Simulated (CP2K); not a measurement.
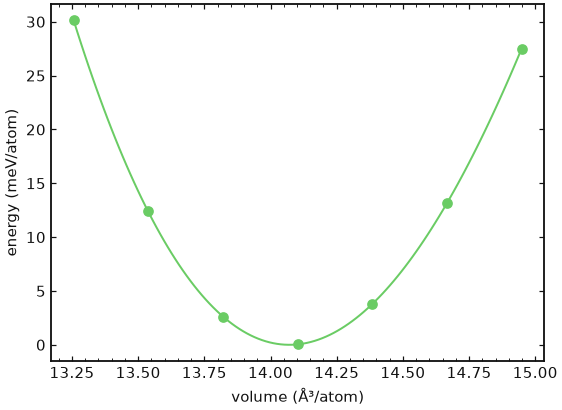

The picture above shows the energy against volume for MnRh, space group Pm-3m (No. 221).

The given structure:
```
CELL_PARAMETERS angstrom
3.04400 0.00000 0.00000
0.00000 3.04400 0.00000
0.00000 0.00000 3.04400
ATOMIC_POSITIONS crystal
Rh 0.50000 0.50000 0.50000
Mn 0.00000 0.00000 0.00000
```

Calculation (CP2K 2026.2): DFT in Gaussian orbitals with a plane-wave density, collinear spins; energies at scaled volumes of the given cell, shape and fractions fixed, counted from the fit's minimum, third-order Birch-Murnaghan fit. Level: PBE, collinear spin.

k mesh 9×9×9; occupations Fermi–Dirac; smearing width 0.05 eV; potentials GTH PBE with UZH TZVP basis (short range sets on d metals); density cutoff 6803 eV; program settings ngrids 5, basis sets Rh TZVP-MOLOPT-PBE-GTH-q17, basis sets Mn TZVP-MOLOPT-SR-GTH-q15, cutoff ry 500 Ry, rel cutoff ry 60 Ry.

From this curve and the settings, what does the calculation give for the pressure at the same points?

The pressure falls from 12.52 GPa at volume 13.26 Å³/atom to −9.42 GPa at 14.95 Å³/atom, and changes sign near 14.07 Å³/atom.

```
volume (Å³/atom)  pressure (GPa)
           13.26           12.52
           13.54            7.74
           13.82            3.43
           14.10           -0.40
           14.38           -3.80
           14.67           -6.79
           14.95           -9.42
```

Run time: the PBE equation of state behind this (2 atoms in its input) needed 34 min on one thread of Intel Xeon Platinum 8488C (Sapphire Rapids). The host was shared with other jobs.
